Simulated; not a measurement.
**CH$_{3}$BClSi (charge +1): single-point calculation**

- system: CH$_{3}$BClSi, charge +1
- method: RKS B3LYP-D4/def2-TZVPP

The geometry comes from this level: PBE0-D4/def2-TZVP.

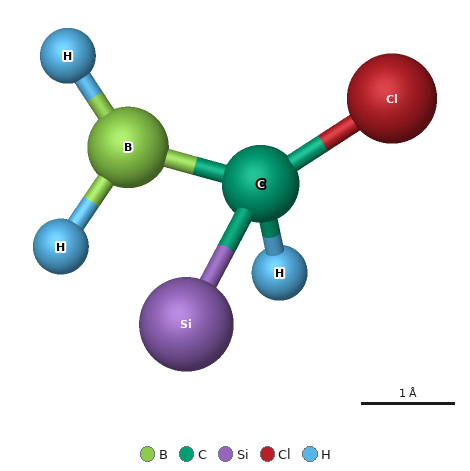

*The structure as given in the input (ball-and-stick view, seen at a tilt).*

### Summary

```csv
quantity,value
outcome,converged
total energy,−22154.6054 eV
mean-field energy,−22154.3496 eV
dispersion energy,−0.2558 eV
SCF solution under orbital rotations,stable
hardware,"2 threads of Arm Neoverse V2, 23 GiB of memory available, shared host"
wall time,2.6 s (CPU time 4.9 s)
peak memory,0.3 GiB
```

### Input
```yaml
crystal:
  periodic: [false, false, false]
  atoms:
    - {symbol: B, position_ang: [-0.683760, 0.605701, -0.174753]}
    - {symbol: C, position_ang: [-0.284887, -0.677499, -0.793757]}
    - {symbol: Si, position_ang: [1.204104, -0.406810, 0.395467]}
    - {symbol: Cl, position_ang: [-0.555059, -1.315008, -2.334327]}
    - {symbol: H, position_ang: [-1.233272, 1.602945, -0.487796]}
    - {symbol: H, position_ang: [-0.064106, 0.725120, 0.955511]}
    - {symbol: H, position_ang: [-0.250877, -1.529900, -0.016752]}
basis:
  gaussian: {orbitals: def2-TZVPP}
total_charge: 1
hamiltonian: {xc: {name: B3LYP}, dispersion: d4}
```

Launched with:
```bash
dft run in.yaml --threads 2 --pin off --events-out ev --progress --plain --max-ram 4352MiB
```

### Log
```
Functional definition: B3LYP
  name "B3LYP"
  cite "Stephens, Devlin, Chabalowski & Frisch, J. Phys. Chem. 98, 11623 (1994) doi:10.1021/j100096a001"
  cite "Becke, Phys. Rev. A 38, 3098 (1988) doi:10.1103/PhysRevA.38.3098"
  cite "Lee, Yang & Parr, Phys. Rev. B 37, 785 (1988) doi:10.1103/PhysRevB.37.785"
  cite "Vosko, Wilk & Nusair, Can. J. Phys. 58, 1200 (1980) doi:10.1139/p80-159"
  parameter a0 = 0.2
  parameter ax = 0.72
  parameter ac = 0.81
  exchange = (1 - a0 - ax)*slater_x + ax*b88_x + a0*exact_x
  correlation = (1 - ac)*vwn_rpa_c + ac*lyp_c
1130 factors; their error is unknown
mean field evaluation 1: about -22140.2749 eV, gradient 7.5e1 eV
mean field evaluation 2: about -22066.3754 eV, gradient 1.5e2 eV
mean field evaluation 4: about -22153.7848 eV, gradient 1.4e1 eV
mean field evaluation 8: about -22154.3204 eV, gradient 2.1e-1 eV
mean field evaluation 16: about -22154.3493 eV, gradient 4.0e-4 eV
mean field -22154.34933862 eV, -814.1573214370 hartree, gradient 5.6e-5 eV, S^2 0.000000; 0 other end points of the search recorded, 0 dependent functions left out
reference -22154.34958998 eV, -814.1573306744 hartree; 22, 22 occupied and 166, 166 virtual orbitals, 1130 factors
Total energy: -22154.60542779 eV, -814.1667325404 hartree
```
